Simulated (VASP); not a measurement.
# VASP on YNiI: levels and jobs varied, part 4 of 6

How do the results for YNiI move with the method? The cell is invented: other elements were put on sites of a known structure type. It may not be a known or stable phase.

VASP 6.6.1, plane waves and PAW; the level of theory is named at each step.

So far, pressure (GPa): step 2 (rough relaxation of the start cell) -0.0751; step 3 (second relaxation) -0.147; step 4 (reference run) -0.0516.

## (6) Relaxing cell and atoms (LDA + U, atoms displaced, through ASE) (continued)

Level of this step: LDA, DFT+U (Ni d 8 eV, Y d 7 eV), spin-polarised from a ferromagnetic start (one magnetic atom a cell); plane waves and PAW (Y_sv, Ni, I); invented cell (VASP).

Relaxation path (22 of 60):

| step | energy less that of the first step (eV) | largest force (eV/Å) | pressure (GPa) | volume (Å³) |
| --- | --- | --- | --- | --- |
| 1 | 0.0000 | 0.9438 | -1.17 | 64.30 |
| 4 | -0.1328 | 0.2108 | -0.24 | 63.05 |
| 7 | -0.1636 | 0.1754 | 0.25 | 63.39 |
| 9 | -0.1653 | 0.0650 | -0.41 | 63.99 |
| 12 | -0.1660 | 0.0238 | 0.11 | 63.64 |
| 15 | -0.1660 | 0.0230 | 0.00 | 63.65 |
| 18 | -0.1661 | 0.0267 | 0.04 | 63.66 |
| 21 | -0.1664 | 0.0376 | -0.19 | 63.89 |
| 23 | -0.1664 | 0.0542 | -0.37 | 64.04 |
| 26 | -0.1666 | 0.0600 | -0.39 | 64.07 |
| 29 | -0.1681 | 0.1121 | -0.48 | 64.27 |
| 32 | -0.2550 | 0.5109 | 0.40 | 65.69 |
| 35 | -0.2864 | 0.5435 | 1.80 | 66.34 |
| 38 | -0.3627 | 0.4216 | -0.69 | 68.17 |
| 40 | -0.3933 | 0.3794 | 0.28 | 67.69 |
| 43 | -0.4376 | 0.1932 | 0.39 | 68.44 |
| 46 | -0.4474 | 0.0855 | 0.00 | 69.01 |
| 49 | -0.4500 | 0.0304 | 0.05 | 69.23 |
| 52 | -0.4504 | 0.0118 | -0.04 | 69.27 |
| 54 | -0.4504 | 0.0146 | -0.12 | 69.42 |
| 57 | -0.4505 | 0.0069 | -0.08 | 69.33 |
| 60 | -0.4505 | 0.0060 | 0.02 | 69.27 |

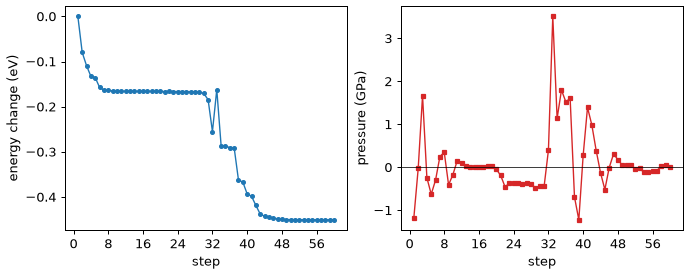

Energy and pressure along the relaxation.

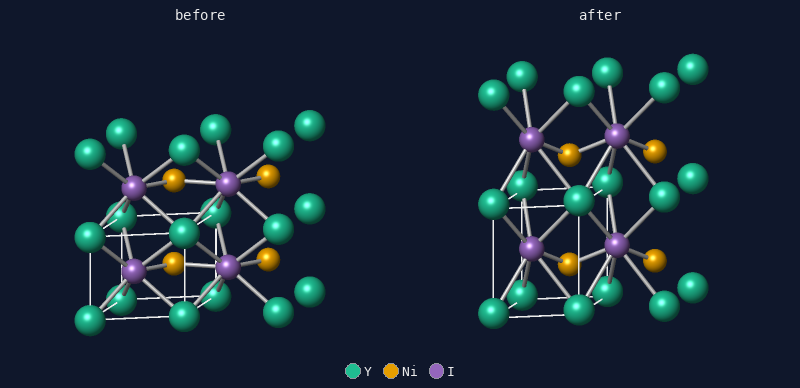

The structure before and after the relaxation, drawn at the same scale. Bonds to atoms that aren't drawn are left out.

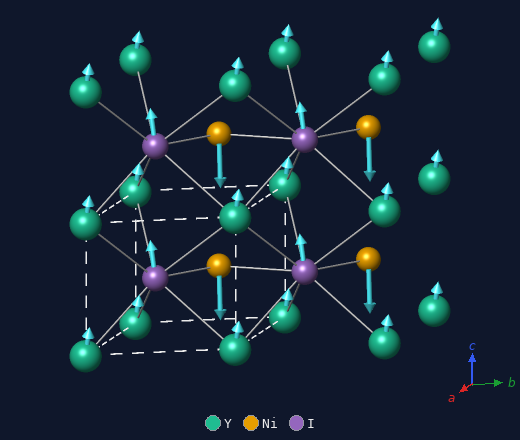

Displacements in the relaxation, exaggerated, measured against the changing cell; the longest in the cell stands for 0.63 Å. Bonds to atoms that aren't drawn are left out. 1×2×2 cells are drawn. Some periodic images of atoms are drawn too.

| cell as run | before | after | change |
| --- | --- | --- | --- |
| a (Å) | 4.370 | 3.959 | -9.4 % |
| b (Å) | 4.370 | 3.959 | -9.4 % |
| c (Å) | 3.888 | 5.105 | +31.3 % |
| α (°) | 90.00 | 90.04 | +0.0 % |
| γ (°) | 120.00 | 120.05 | +0.0 % |
| volume (Å³/atom) | 21.43 | 23.09 | +7.7 % |

The atoms that moved most (Å, as changes of fractional coordinates times the final cell):

| atom | dx | dy | dz | length |
| --- | --- | --- | --- | --- |
| Ni2 | 0.017 | 0.026 | -0.631 | 0.632 |
| I3 | -0.050 | -0.071 | 0.375 | 0.385 |
| Y1 | 0.033 | 0.045 | 0.256 | 0.262 |

The relaxed structure:

```
Y Ni I
1.0
     3.95935   -0.00216    0.00296
    -1.98061    3.42850   -0.00316
    -0.00334   -0.00090    5.10479
Y Ni I
1 1 1
Direct
  0.01747 0.01074 0.04330
  0.35052 0.67740 0.35877
  0.68357 0.34457 0.56777
```

Numbers from this step:

- irreducible k-points: 63
- symmetry operations: 1
- free energy (TOTEN): -10.88 eV
- Fermi energy: 7.497 eV
- pressure: 0.01786 GPa
- valence top at k: 0, 0, 0.4
- conduction bottom at k: 0, -0.4, 0.2
- least direct gap at k: 0.4, 0.4, 0
- SCF cycles over all ionic steps: 435
- gap on the k-mesh: 0.4291 eV
- least direct gap on the k-mesh: 0.9488 eV

It ends with a largest force of 0.006 eV/Å and a pressure of 0.02 GPa.

## (7) Full relaxation (PBE + U, through ASE)

This step: PBE, DFT+U (Ni d 8 eV, Y d 5 eV), spin-polarised from a ferromagnetic start (one magnetic atom a cell); plane waves and PAW (Y_sv, Ni, I); invented cell (VASP 6.6.1).

Properties are meant for the cell that this level of theory prefers, so cell and atoms are relaxed first (ISIF = 3) until forces and stress are small; EDIFFG sets the threshold.

Input file run.py:

```python
import numpy as np
from ase.calculators.vasp import Vasp
from ase.io import read

atoms = read('YNiI.cif')

calc = Vasp(
    xc='pbe',
    pp='PBE',
    prec='Accurate',
    encut=400,
    ediff=1e-06,
    nelm=100,
    ismear=0,
    sigma=0.05,
    lreal=False,
    algo='Normal',
    nbands=21,
    ispin=2,
    ldau=True,
    ldautype=2,
    ldaul=[2, 2, -1],
    ldauu=[5.0, 8.0, 0.0],
    ldauj=[0.0, 0.0, 0.0],
    ldauprint=1,
    lasph=True,
    lmaxmix=4,
    lorbit=11,
    lwave=False,
    lcharg=False,
    ibrion=2,
    nsw=60,
    isif=3,
    ediffg=-0.01,
    pp_version='64',
    setups={'Y': '_sv', 'Ni': '', 'I': ''},
    kpts=(5, 5, 5),
    gamma=True,
    txt='vasp.out',
    magmom=[0.0, 1.0, 0.0],
)
atoms.calc = calc

print("energy (eV):", round(atoms.get_potential_energy(), 6))
print("Fermi level (eV):", round(calc.get_fermi_level(), 4))
print("forces (eV/A):")
print(np.round(atoms.get_forces(), 4))
print("stress (GPa, Voigt, tension positive):", np.round(atoms.get_stress() * 160.21766, 3))
print("magnetic moment (muB):", round(atoms.get_magnetic_moment(), 3))
print("cell (A, degrees):", np.round(atoms.cell.cellpar(), 4))
print("volume (A^3):", round(atoms.get_volume(), 4))
print("positions:")
print(np.round(atoms.get_scaled_positions(), 5))
```

Input file YNiI.cif:

```cif
data_YNiI
_cell_length_a 4.36991156
_cell_length_b 4.36991156
_cell_length_c 3.88821434
_cell_angle_alpha 90.00000000
_cell_angle_beta 90.00000000
_cell_angle_gamma 120.00000000
_space_group_name_H-M_alt 'P-6m2'
_space_group_name_Hall 'P -6 2'
_space_group_IT_number 187
loop_
_space_group_symop_operation_xyz
'x,y,z'
'-x+y,-x,-z'
'-y,x-y,z'
'x,y,-z'
'-x+y,-x,z'
'-y,x-y,-z'
'-y,-x,-z'
'x,x-y,z'
'-x+y,y,-z'
'-y,-x,z'
'x,x-y,-z'
'-x+y,y,z'
loop_
_atom_site_label
_atom_site_type_symbol
_atom_site_symmetry_multiplicity
_atom_site_Wyckoff_symbol
_atom_site_fract_x
_atom_site_fract_y
_atom_site_fract_z
_atom_site_occupancy
Y1 Y 1 a 0.0000000000 0.0000000000 0.0000000000 1
Ni1 Ni 1 d 0.3333333333 0.6666666667 0.5000000000 1
I1 I 1 f 0.6666666667 0.3333333333 0.5000000000 1
```

Potentials, in the order of the species: Y_sv, Ni and I (PBE family, release 64).

Launch:

```sh
$ export ASE_VASP_COMMAND="mpirun -np 1 vasp_std"
$ python run.py
```

What it wrote:

```text
energy (eV): -7.946252
Fermi level (eV): 8.0595
forces (eV/A):
[[-0.  0. -0.]
 [-0. -0.  0.]
 [ 0.  0. -0.]]
stress (GPa, Voigt, tension positive): [-0.032 -0.032 -0.051 -0.    -0.    -0.   ]
magnetic moment (muB): -0.0
cell (A, degrees): [  4.238    4.238    4.3158  90.      90.     120.    ]
volume (A^3): 67.1295
positions:
[[0.      0.      0.     ]
 [0.33333 0.66667 0.5    ]
 [0.66667 0.33333 0.5    ]]
```

The job ended after 2.4 min (1 MPI rank of Intel Xeon 6975P-C (Granite Rapids), shared host; peak memory 0.21 GiB).

The INCAR that ASE wrote:

```
ENCUT = 400.000000
SIGMA = 0.050000
EDIFF = 1.00e-06
EDIFFG = -1.00e-02
ALGO = Normal
GGA = PE
PREC = Accurate
IBRION = 2
ISIF = 3
ISMEAR = 0
ISPIN = 2
LDAUPRINT = 1
LDAUTYPE = 2
LMAXMIX = 4
LORBIT = 11
NBANDS = 21
NELM = 100
NSW = 60
LDAUL = 2 2 -1
MAGMOM = 1*0.0000 1*1.0000 1*0.0000
LDAUU = 5.0 8.0 0.0
LDAUJ = 0.0 0.0 0.0
LASPH = .TRUE.
LCHARG = .FALSE.
LDAU = .TRUE.
LWAVE = .FALSE.
LREAL = .FALSE.
```

ASE turned this into the KPOINTS:

```
KPOINTS created by Atomic Simulation Environment
0
Gamma
5 5 5
0 0 0
```

VASP's own log, vasp.out:

```text
[... set-up lines as in an earlier step ...]
 entering main loop
       N       E                     dE             d eps       ncg     rms          rms(c)
DAV:   1     0.150610695731E+03    0.15061E+03   -0.11203E+04  1260   0.112E+03
DAV:   2     0.927055283190E+00   -0.14968E+03   -0.14446E+03  1320   0.276E+02
DAV:   3    -0.873635976266E+01   -0.96634E+01   -0.95508E+01  1530   0.744E+01
DAV:   4    -0.909987940293E+01   -0.36352E+00   -0.36196E+00  1872   0.117E+01
DAV:   5    -0.910405971652E+01   -0.41803E-02   -0.41796E-02  1547   0.127E+00    0.250E+01
DAV:   6    -0.864020780215E+01    0.46385E+00   -0.10120E+01  1716   0.455E+01    0.203E+01
DAV:   7    -0.838567781634E+01    0.25453E+00   -0.13248E+01  1537   0.424E+01    0.136E+01
DAV:   8    -0.785215875716E+01    0.53352E+00   -0.28892E+00  1950   0.229E+01    0.363E+00
DAV:   9    -0.787981793139E+01   -0.27659E-01   -0.24539E-01  1517   0.335E+00    0.273E+00
DAV:  10    -0.788505058819E+01   -0.52327E-02   -0.15366E-02  1676   0.996E-01    0.893E-01
DAV:  11    -0.788515537814E+01   -0.10479E-03   -0.43842E-03  1772   0.491E-01    0.317E-01
DAV:  12    -0.788510197141E+01    0.53407E-04   -0.89129E-04  1592   0.312E-01    0.124E-01
DAV:  13    -0.788513606442E+01   -0.34093E-04   -0.59348E-05  1733   0.646E-02    0.438E-02
DAV:  14    -0.788513707538E+01   -0.10110E-05   -0.77682E-06  1745   0.234E-02    0.165E-02
DAV:  15    -0.788513624341E+01    0.83197E-06   -0.34166E-06  1443   0.192E-02
   1 F= -.78851362E+01 E0= -.78846090E+01  d E =-.788514E+01  mag=    -0.0000
 curvature:   0.00 expect dE= 0.000E+00 dE for cont linesearch  0.000E+00
 trial: gam= 0.00000 g(F)=  0.563E-47 g(S)=  0.556E-01 ort = 0.000E+00 (trialstep = 0.100E+01)
 search vector abs. value=  0.556E-01
 bond charge predicted
       N       E                     dE             d eps       ncg     rms          rms(c)
DAV:   1    -0.872861783208E+01   -0.84348E+00   -0.12991E+01  1520   0.390E+01    0.796E+00
DAV:   2    -0.923630660592E+01   -0.50769E+00   -0.18449E+01  1420   0.527E+01    0.115E+01
DAV:   3    -0.799989732754E+01    0.12364E+01   -0.12778E+01  1612   0.366E+01    0.330E+00
DAV:   4    -0.790661399516E+01    0.93283E-01   -0.59768E-01  1942   0.752E+00    0.147E+00
DAV:   5    -0.791066079635E+01   -0.40468E-02   -0.20467E-02  1432   0.116E+00    0.104E+00
DAV:   6    -0.790899914857E+01    0.16616E-02   -0.12677E-02  2044   0.103E+00    0.438E-01
DAV:   7    -0.790891832738E+01    0.80821E-04   -0.74617E-03  2094   0.719E-01    0.132E-01
DAV:   8    -0.790896787420E+01   -0.49547E-04   -0.53831E-04  1454   0.186E-01    0.354E-02
DAV:   9    -0.790896939258E+01   -0.15184E-05   -0.21629E-05  1873   0.345E-02    0.267E-02
DAV:  10    -0.790896944731E+01   -0.54734E-07   -0.26352E-06  1331   0.166E-02
   2 F= -.79089694E+01 E0= -.79071949E+01  d E =-.238332E-01  mag=    -0.0006
[...]
3 F= -.79090689E+01 E0= -.79074503E+01  d E =-.239326E-01  mag=    -0.0081
[...]
4 F= -.79178493E+01 E0= -.79168128E+01  d E =-.878040E-02  mag=    -0.1102
[...]
5 F= -.79358496E+01 E0= -.79346211E+01  d E =-.267808E-01  mag=    -0.0814
[...]
6 F= -.79287781E+01 E0= -.79279919E+01  d E =-.197093E-01  mag=    -0.0001
[...]
7 F= -.79421078E+01 E0= -.79414197E+01  d E =-.330390E-01  mag=     0.0000
[...]
8 F= -.79464523E+01 E0= -.79459491E+01  d E =-.434450E-02  mag=    -0.0000
 trial-energy change:   -0.004344  1 .order   -0.004437   -0.007188   -0.001686
 step:   0.9912(harm=  0.9557)  dis= 0.00000  next Energy=    -7.946748 (dE=-0.464E-02)
 bond charge predicted
       N       E                     dE             d eps       ncg     rms          rms(c)
DAV:   1    -0.795928697152E+01   -0.12835E-01   -0.26122E-01  1410   0.491E+00    0.979E-01
DAV:   2    -0.796893150627E+01   -0.96445E-02   -0.31938E-01  1445   0.694E+00    0.126E+00
DAV:   3    -0.794776228929E+01    0.21169E-01   -0.14925E-01  1400   0.475E+00    0.250E-01
DAV:   4    -0.794675533780E+01    0.10070E-02   -0.63974E-03  1896   0.548E-01    0.161E-01
DAV:   5    -0.794675639122E+01   -0.10534E-05   -0.20653E-04  1510   0.983E-02    0.130E-01
DAV:   6    -0.794675548666E+01    0.90456E-06   -0.53343E-05  1896   0.664E-02    0.602E-02
DAV:   7    -0.794675911606E+01   -0.36294E-05   -0.48042E-05  2062   0.557E-02    0.140E-02
DAV:   8    -0.794675979067E+01   -0.67461E-06   -0.67048E-06  1478   0.196E-02
   9 F= -.79467598E+01 E0= -.79462524E+01  d E =-.465195E-02  mag=     0.0000
 curvature:  -1.32 expect dE=-0.176E-04 dE for cont linesearch -0.781E-05
 trial: gam=-0.03725 g(F)=  0.152E-45 g(S)=  0.133E-04 ort = 0.406E-03 (trialstep = 0.783E+00)
 search vector abs. value=  0.218E-04
 reached required accuracy - stopping structural energy minimisation
```

Parts of OUTCAR (step 7):

```text
   NELECT =      28.0000    total number of electrons

atom =   1  type =  1  l = 2

 onsite density matrix

spin component  1

  0.0806 -0.0000 -0.0000 -0.0000  0.0000
 -0.0000  0.0617 -0.0000  0.0000 -0.0000
 -0.0000 -0.0000  0.0797  0.0000 -0.0000
 -0.0000  0.0000  0.0000  0.0617 -0.0000
  0.0000 -0.0000 -0.0000 -0.0000  0.0806

spin component  2

 occupancies and eigenvectors

  o =  0.0617  v =  0.0000  0.0000  0.0000  0.0000  0.0000  0.0000 -0.1001 -0.0000  0.9950 -0.0000      0.0000  0.0000  0.0000  0.0000  0.0000  0.0000  0.0000  0.0000  0.0000  0.0000
  o =  0.0617  v =  0.0000  0.0000  0.0000  0.0000  0.0000  0.0000  0.9950 -0.0000  0.1001 -0.0000      0.0000  0.0000  0.0000  0.0000  0.0000  0.0000  0.0000  0.0000  0.0000  0.0000
  o =  0.0617  v = -0.0000  0.2372 -0.0000 -0.9715  0.0000  0.0000  0.0000  0.0000  0.0000  0.0000      0.0000  0.0000  0.0000  0.0000  0.0000  0.0000  0.0000  0.0000  0.0000  0.0000
  o =  0.0617  v = -0.0000 -0.9715  0.0000 -0.2372 -0.0000  0.0000  0.0000  0.0000  0.0000  0.0000      0.0000  0.0000  0.0000  0.0000  0.0000  0.0000  0.0000  0.0000  0.0000  0.0000
  o =  0.0797  v =  0.0000  0.0000  0.0000  0.0000  0.0000 -0.0000 -0.0000 -1.0000 -0.0000  0.0000      0.0000  0.0000  0.0000  0.0000  0.0000  0.0000  0.0000  0.0000  0.0000  0.0000
  o =  0.0797  v = -0.0000 -0.0000 -1.0000 -0.0000 -0.0000  0.0000  0.0000  0.0000  0.0000  0.0000      0.0000  0.0000  0.0000  0.0000  0.0000  0.0000  0.0000  0.0000  0.0000  0.0000
  o =  0.0806  v =  0.0000  0.0000  0.0000  0.0000  0.0000  0.8432 -0.0000 -0.0000 -0.0000 -0.5376      0.0000  0.0000  0.0000  0.0000  0.0000  0.0000  0.0000  0.0000  0.0000  0.0000
  o =  0.0806  v =  0.0000  0.0000  0.0000  0.0000  0.0000 -0.5376 -0.0000  0.0000 -0.0000 -0.8432      0.0000  0.0000  0.0000  0.0000  0.0000  0.0000  0.0000  0.0000  0.0000  0.0000
  o =  0.0806  v =  0.9587  0.0000 -0.0000 -0.0000 -0.2846  0.0000  0.0000  0.0000  0.0000  0.0000      0.0000  0.0000  0.0000  0.0000  0.0000  0.0000  0.0000  0.0000  0.0000  0.0000
  o =  0.0806  v = -0.2846  0.0000  0.0000 -0.0000 -0.9587  0.0000  0.0000  0.0000  0.0000  0.0000      0.0000  0.0000  0.0000  0.0000  0.0000  0.0000  0.0000  0.0000  0.0000  0.0000

atom =   2  type =  2  l = 2

 onsite density matrix

spin component  1

  0.9054  0.0000 -0.0000 -0.0000 -0.0000
  0.0000  0.9095 -0.0000  0.0000  0.0000
 -0.0000 -0.0000  0.9209  0.0000 -0.0000
 -0.0000  0.0000  0.0000  0.9095 -0.0000
 -0.0000  0.0000 -0.0000 -0.0000  0.9054

spin component  2

 occupancies and eigenvectors

  o =  0.9054  v =  0.0000  0.0000  0.0000  0.0000  0.0000 -0.6957 -0.0000 -0.0000 -0.0000 -0.7183      0.0000  0.0000  0.0000  0.0000  0.0000  0.0000  0.0000  0.0000  0.0000  0.0000
  o =  0.9054  v =  0.0000  0.0000  0.0000  0.0000  0.0000 -0.7183  0.0000 -0.0000 -0.0000  0.6957      0.0000  0.0000  0.0000  0.0000  0.0000  0.0000  0.0000  0.0000  0.0000  0.0000
  o =  0.9054  v = -0.0776  0.0000 -0.0000 -0.0000 -0.9970  0.0000  0.0000  0.0000  0.0000  0.0000      0.0000  0.0000  0.0000  0.0000  0.0000  0.0000  0.0000  0.0000  0.0000  0.0000
  o =  0.9054  v =  0.9970  0.0000  0.0000  0.0000 -0.0776  0.0000  0.0000  0.0000  0.0000  0.0000      0.0000  0.0000  0.0000  0.0000  0.0000  0.0000  0.0000  0.0000  0.0000  0.0000
  o =  0.9095  v =  0.0000  0.0000  0.0000  0.0000  0.0000 -0.0000 -0.8966 -0.0000  0.4429  0.0000      0.0000  0.0000  0.0000  0.0000  0.0000  0.0000  0.0000  0.0000  0.0000  0.0000
  o =  0.9095  v =  0.0000  0.0000  0.0000  0.0000  0.0000 -0.0000  0.4429  0.0000  0.8966 -0.0000      0.0000  0.0000  0.0000  0.0000  0.0000  0.0000  0.0000  0.0000  0.0000  0.0000
  o =  0.9095  v = -0.0000 -0.9747  0.0000  0.2236 -0.0000  0.0000  0.0000  0.0000  0.0000  0.0000      0.0000  0.0000  0.0000  0.0000  0.0000  0.0000  0.0000  0.0000  0.0000  0.0000
  o =  0.9095  v = -0.0000  0.2236 -0.0000  0.9747  0.0000  0.0000  0.0000  0.0000  0.0000  0.0000      0.0000  0.0000  0.0000  0.0000  0.0000  0.0000  0.0000  0.0000  0.0000  0.0000
  o =  0.9209  v = -0.0000  0.0000  1.0000 -0.0000 -0.0000  0.0000  0.0000  0.0000  0.0000  0.0000      0.0000  0.0000  0.0000  0.0000  0.0000  0.0000  0.0000  0.0000  0.0000  0.0000
  o =  0.9209  v =  0.0000  0.0000  0.0000  0.0000  0.0000 -0.0000 -0.0000  1.0000 -0.0000 -0.0000      0.0000  0.0000  0.0000  0.0000  0.0000  0.0000  0.0000  0.0000  0.0000  0.0000

 E-fermi :   8.0595

 spin component 1
 k-point     1 :       0.0000    0.0000    0.0000
  band No.  band energies     occupation
    ...
     11       4.8549      1.00000
     12       6.3279      1.00000
     13       6.3279      1.00000
     14       6.5942      1.00000
     15       7.4316      1.00000
     16      10.0401      0.00000
     17      10.0401      0.00000
     18      10.3921      0.00000
     19      10.3921      0.00000
     20      11.8635      0.00000
    ...

 k-point     2 :       0.2000   -0.0000    0.0000
  band No.  band energies     occupation
    ...
     11       5.0376      1.00000
     12       5.3339      1.00000
     13       5.8373      1.00000
     14       7.4283      1.00000
     15       7.8639      1.00000
     16       9.4797      0.00000
     17      10.2343      0.00000
     18      10.3157      0.00000
     19      10.5462      0.00000
     20      12.0619      0.00000
    ...

  Total        0.0135226      0.0135226      0.0214851      0.0000000      0.0000000      0.0000000
  in kB        0.3227433      0.3227433      0.5127844      0.0000000      0.0000000      0.0000000
  external PRESSURE =       0.3860904 kB  Pullay stress =       0.0000000 kB

 POSITION                                       TOTAL-FORCE (eV/Angst)
 -----------------------------------------------------------------------------------
     -0.00000      0.00000      0.00000        -0.000000      0.000000     -0.000000
     -0.00000      2.44679      2.15792        -0.000000     -0.000000      0.000000
      2.11899      1.22340      2.15792         0.000000      0.000000     -0.000000
 -----------------------------------------------------------------------------------
    total drift:                               -0.000001      0.000001     -0.000000

  FREE ENERGIE OF THE ION-ELECTRON SYSTEM (eV)
  ---------------------------------------------------
  free  energy   TOTEN  =        -7.9467597907 eV

  energy  without entropy=       -7.9457449544  energy(sigma->0) =       -7.94625237

 magnetization (x)
# of ion       s       p       d       f       tot
--------------------------------------------------
    1        0.000   0.000  -0.000  -0.000   0.000
    2       -0.000  -0.000  -0.000   0.000  -0.000
    3        0.000  -0.000  -0.000   0.000   0.000
--------------------------------------------------
tot          0.000   0.000  -0.000  -0.000   0.000

[... 6 parts as in an earlier step ...]

[... 16 further parts left out ...]
```

CONTCAR:

```
Y  Ni I
   1.00000000000000
     4.2379732359357858   -0.0000000000000000    0.0000000000000000
    -2.1189866179678920    3.6701924828789325   -0.0000000000000000
     0.0000000000000000   -0.0000000000000000    4.3158479065820732
  Y               Ni              I
     1     1     1
Direct
     0.0000000000000000    0.0000000000000000    0.0000000000000000
     0.3333333332999970    0.6666666667000030    0.5000000000000000
     0.6666666667000030    0.3333333332999970    0.5000000000000000
```

(Part 4 of 6 ends here.)

[Lines on the potential files, build, host, timing and source positions are cut from VASP's logs without a mark.]

[Logs are printed without paths, hosts, clocks, repeated set-up lines and the standing remarks that a program may print on its own settings, such as how far it seeks lower states.]

[Hosts, paths, dates, database ids (printed as entryN), source tags and the programs' standing remarks are cut or masked in the printed files.]

[A measured line is paired with the nearest computed mode of its activity, which favours agreement.]

[In band tables of VASP the shares of atoms and orbitals are scaled to a sum of 1 inside the atoms' spheres.]
